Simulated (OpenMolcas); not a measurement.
**Multiconfigurational calculation, with input and output: Ce³⁺**

Ce³⁺, among 8 point charges of −1 e at 2.34 Å, square antiprism (D4d), axial distortion 1.01, whose field is part of the energies. Computed at this level: state-averaged CASSCF, active space 1 electron in the shell 4f, basis ANO-RCC-VDZP, DKH2 scalar Hamiltonian, spin-orbit coupling by RASSI with atomic mean-field integrals (OpenMolcas).

## The input
```
&GATEWAY
Coord
1

Ce 0.0 0.0 0.0
Basis=ANO-RCC-VDZP
Group=NoSym
NoMove
AngMom=0.0 0.0 0.0
AMFI
XField
8 Angstrom 0
1.830833 0.758356 1.244407 -1.000000
-0.758356 1.830833 1.244407 -1.000000
-1.830833 -0.758356 1.244407 -1.000000
0.758356 -1.830833 1.244407 -1.000000
1.830833 -0.758356 -1.244407 -1.000000
0.758356 1.830833 -1.244407 -1.000000
-1.830833 0.758356 -1.244407 -1.000000
-0.758356 -1.830833 -1.244407 -1.000000
&SEWARD
&RASSCF
FileOrb=start.orb
Symmetry=1
Spin=2
nActEl=1 0 0
Inactive=27
Ras2=7
CIRoot=7 7 1
SDav=7
CIMx=300
Iter=120 100
PrWF=0.3
OrbListing=Nothing
MaxOrb=0
>>> COPY $Project.JobIph JOB001
&RASSI
NrOfJobIphs=1 7
1 2 3 4 5 6 7
IphNames
JOB001
EJob
SpinOrbit
DIPRint=1.0
SOCoupling=1000.0
Subsets=2
Property=9
'ANGMOM' 1 'ANGMOM' 2 'ANGMOM' 3 'MLTPL  1' 1 'MLTPL  1' 2 'MLTPL  1' 3
'AMFI' 1 'AMFI' 2 'AMFI' 3
SOProperty=3
'ANGMOM' 1 'ANGMOM' 2 'ANGMOM' 3
```

The file start.orb holds starting orbitals from an earlier step. A driver script formed the levels outside the program, from RASSI's spin-orbit matrix and the active-space energies, averaged over the components of each term or state.

Launched with:
```bash
OMP_NUM_THREADS=1 MOLCAS_MEM=2252 MOLCAS_PROJECT=a pymolcas a.inp > a.log  # once for each step of the input, in one work folder
```

## The program's output (extracts)
```
--- SEWARD ---
Basis set label: CE.ANO-RCC...7S6P4D2F1G.

      Electronic valence basis set:
      ------------------
      Associated Effective Charge  58.000000 au
      Associated Actual Charge     58.000000 au
      Nuclear Model: Point charge

      Shell  nPrim  nBasis  Cartesian Spherical Contaminant
         s      25       7        X
         p      22       6        X
         d      15       4                 X
         f      11       2                 X
         g       4       1                 X
                  Relativistic Douglas-Kroll-Hess integrals:
                    - DKH order of Hamiltonian: 2
                    - DKH order of Properties : 0
                  Atomic mean-field integrals
--- RASSCF ---
Wave function specifications:
      -----------------------------

      Number of closed shell electrons          54
      Number of electrons in active shells       1
      Max number of holes in RAS1 space          0
      Max nr of electrons in RAS3 space          0
      Number of inactive orbitals               27
      Number of active orbitals                  7
      Number of secondary orbitals              34
      Spin quantum number                      0.5
      State symmetry                             1
Orbital specifications:
      -----------------------

      Symmetry species                           1
                                                 a
      Frozen orbitals                            0
      Inactive orbitals                         27
      Active orbitals                            7
      RAS1 orbitals                              0
      RAS2 orbitals                              7
      RAS3 orbitals                              0
      Secondary orbitals                        34
      Deleted orbitals                           0
      Number of basis functions                 68
      Number of CSFs                             7
      Number of root(s) required                 7
      Iter CI   SX   CI       RASSCF       Energy    max ROT     max BLB   max BLB  Level Ln srch  Step   QN
          iter iter root      energy       change     param      element    value   shift minimum  type update
 Nr of preliminary CI iterations:   1
      Total energies have been shifted. Add                -8000.00 au
        1   1    7    0  -857.45660649    0.00E+00  -5.90E-02   26  41 1 -1.01E-01*  0.63   0.00    SX    NO
        2   1    7    0  -857.47646072   -1.99E-02* -6.53E-03   26  38 1  2.58E-02*  0.72   0.00    SX    NO
        3   1    6    0  -857.47772501   -1.26E-03*  3.21E-03   26  38 1  1.26E-02*  0.72   0.00    SX    NO
        4   1    6    0  -857.47791813   -1.93E-04*  1.50E-03   26  38 1  5.79E-03*  0.73   0.00    SX    NO
        5   1    6    0  -857.47795868   -4.06E-05*  1.38E-03   26  38 1  2.78E-03*  0.73   1.93    LS   YES
        6   1    5    0  -857.47797090   -1.22E-05*  4.16E-04   27  31 1 -6.58E-04*  0.73   1.01    QN   YES
        7   1    5    0  -857.47797173   -8.33E-07*  2.84E-04   27  31 1 -3.71E-04*  0.73   1.68    LS   YES
        8   1    4    0  -857.47797189   -1.64E-07*  1.41E-04   27  31 1 -1.75E-04*  0.73   1.00    QN   YES
        9   1    4    0  -857.47797194   -4.88E-08*  1.07E-04   27  31 1 -9.22E-05   0.73   1.76    LS   YES
       10   1    4    0  -857.47797195   -1.11E-08* -4.50E-05   18  42 1  6.44E-05   0.73   0.99    QN   YES
       11   1    4    0  -857.47797196   -6.00E-09   1.42E-05   27  56 1 -1.88E-05   0.73   1.21    QN   YES
      Convergence after 11 iterations
       12   1    4    0  -857.47797196   -4.22E-10   1.42E-05   27  56 1 -5.50E-06   0.73   1.21    QN   YES
      Natural orbitals and occupation numbers for root  1
      sym 1:   0.000000   0.000000  -0.000000   1.000000  -0.000000   0.000000   0.000000
      Natural orbitals and occupation numbers for root  2
      sym 1:   0.000000   0.000000   1.000000   0.000000   0.000000  -0.000000  -0.000000
      Natural orbitals and occupation numbers for root  3
      sym 1:  -0.000000   0.000000   0.000000   0.000000   1.000000   0.000000  -0.000000
::    RASSCF root number  1 Total energy:  -8857.48015633
::    RASSCF root number  2 Total energy:  -8857.47950169
::    RASSCF root number  3 Total energy:  -8857.47950169
::    RASSCF root number  4 Total energy:  -8857.47676203
::    RASSCF root number  5 Total energy:  -8857.47676203
::    RASSCF root number  6 Total energy:  -8857.47655997
::    RASSCF root number  7 Total energy:  -8857.47655997
--- RASSI ---
SPIN-FREE ENERGIES:
  (Shifted by EMIN (a.u.) =      -8857.4801563251)

 SF State       Relative EMIN(au)   Rel lowest level(eV)    D:o, cm**(-1)      L_eff

     1             0.0000000000        0.0000000000              0.0000         3.0
     2             0.0006546311        0.0178134210            143.6749         3.0
     3             0.0006546311        0.0178134210            143.6749         3.0
     4             0.0033942962        0.0923635044            744.9619         3.0
     5             0.0033942962        0.0923635044            744.9619         3.0
     6             0.0035963522        0.0978617278            789.3081         3.0
     7             0.0035963531        0.0978617538            789.3083         3.0
     Dipole printing threshold changed to   1.00000000E+00

++ Dipole transition strengths (spin-free states):
   -----------------------------------------------
     for osc. strength at least  1.00000000E+00

  ( Max oscillator strength is only    4.7839893020425027E-008 )
--
Eigenvalues of complex Hamiltonian:
   -----------------------------------
  (Shifted by EMIN (a.u.) =      -8857.4801563251)

 SO State       Relative EMIN(au)   Rel lowest level(eV)    D:o, cm**(-1)     J-value

     1            -0.0059177936        0.0000000000              0.0000         2.5
     2            -0.0059177936        0.0000000000              0.0000         2.5
     3            -0.0037461019        0.0590947430            476.6312         2.1
     4            -0.0037461019        0.0590947430            476.6312         2.1
     5            -0.0028998622        0.0821220979            662.3594         1.2
     6            -0.0028998622        0.0821220979            662.3594         1.2
     7             0.0050008076        0.2971102769           2396.3560         3.5
     8             0.0050008076        0.2971102769           2396.3560         3.5
     9             0.0063985640        0.3351451661           2703.1281         3.2
    10             0.0063985640        0.3351451661           2703.1281         3.2
    11             0.0081340684        0.3823706449           3084.0272         1.4
    12             0.0081340684        0.3823706449           3084.0272         1.4
    13             0.0083208776        0.3874539839           3125.0271         2.6
    14             0.0083208776        0.3874539839           3125.0271         2.6
Weights of the five most important spin-orbit-free states for each spin-orbit state.

 SO State  Total energy (au)           Spin-free states, spin, and weights
 -------------------------------------------------------------------------------------------------------
    1        -0.005918       1 0.5  0.4580    2 0.5  0.2710    3 0.5  0.2710    5 0.5  0.0000    4 0.5  0.0000
    2        -0.005918       1 0.5  0.4580    2 0.5  0.2710    3 0.5  0.2710    5 0.5  0.0000    4 0.5  0.0000
    3        -0.003746       6 0.5  0.2944    7 0.5  0.2944    3 0.5  0.2056    2 0.5  0.2056    4 0.5  0.0000
    4        -0.003746       6 0.5  0.2944    7 0.5  0.2944    3 0.5  0.2056    2 0.5  0.2056    4 0.5  0.0000
    5        -0.002900       4 0.5  0.4307    5 0.5  0.4307    7 0.5  0.0693    6 0.5  0.0693    3 0.5  0.0000
    6        -0.002900       5 0.5  0.4307    4 0.5  0.4307    7 0.5  0.0693    6 0.5  0.0693    3 0.5  0.0000
    7         0.005001       1 0.5  0.5420    2 0.5  0.2290    3 0.5  0.2290    5 0.5  0.0000    4 0.5  0.0000
    8         0.005001       1 0.5  0.5420    2 0.5  0.2290    3 0.5  0.2290    5 0.5  0.0000    4 0.5  0.0000
    9         0.006399       3 0.5  0.2944    2 0.5  0.2944    6 0.5  0.2056    7 0.5  0.2056    4 0.5  0.0000
   10         0.006399       3 0.5  0.2944    2 0.5  0.2944    6 0.5  0.2056    7 0.5  0.2056    4 0.5  0.0000
   11         0.008134       5 0.5  0.5000    4 0.5  0.5000    1 0.5  0.0000    2 0.5  0.0000    3 0.5  0.0000
   12         0.008134       4 0.5  0.5000    5 0.5  0.5000    1 0.5  0.0000    2 0.5  0.0000    3 0.5  0.0000
```

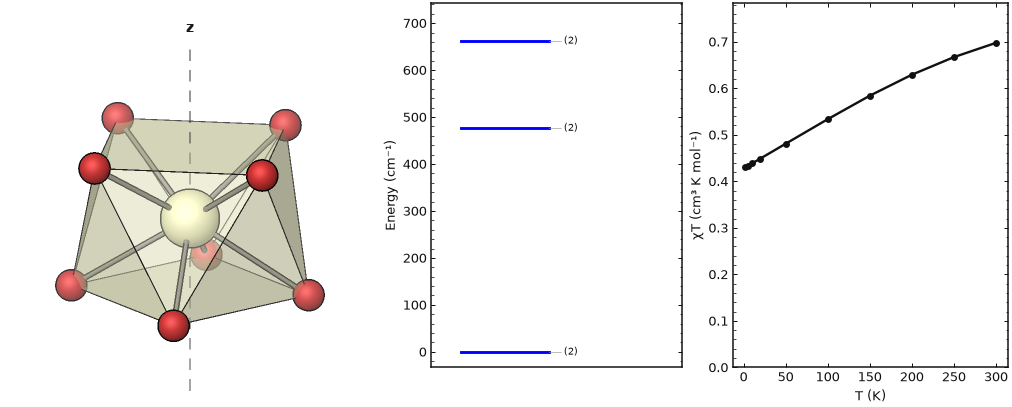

**Figure 1.** Ce³⁺ (4f) among 8 point charges of −1 e at 2.34 Å, arranged as: square antiprism (D4d), axial distortion 1.01, with its levels and susceptibility. Labels give the representation in O, Td, D4 or D3 as the site allows (double group for half-integer spin) where it could be assigned and, in brackets, the degeneracy; spin-free states, where drawn, share the zero of the spin-orbit levels. Powder susceptibility by Van Vleck's formula. The ground level is a Kramers doublet, 100 % from states of spin multiplicity 2, effective J = 2.50, with |mJ| = 1/2 the largest share (100 %). Its principal g values are 0.92, 2.53 and 2.53, easy-plane. The next level lies at 477 cm⁻¹. The lowest J multiplet spreads over 662 cm⁻¹. χT is 0.430 cm³ K mol⁻¹ at 2 K and 0.698 at 300 K, an effective moment of 2.36 μB.

## Key numbers

```
                                 quantity                                                                 value
                                  outcome                                                             converged
      energy of the lowest spin-free term                                                   −8857.48016 hartree
    energy of the lowest spin-orbit level                                                   −8857.48607 hartree
largest spread among components of a term                                                              0.0 cm⁻¹
                                 hardware  1 thread of Arm Neoverse V1, 24 GiB of memory available, shared host
                                wall time                                                                 3.2 s
```

## Notes

To bear in mind: point charges have no covalency.
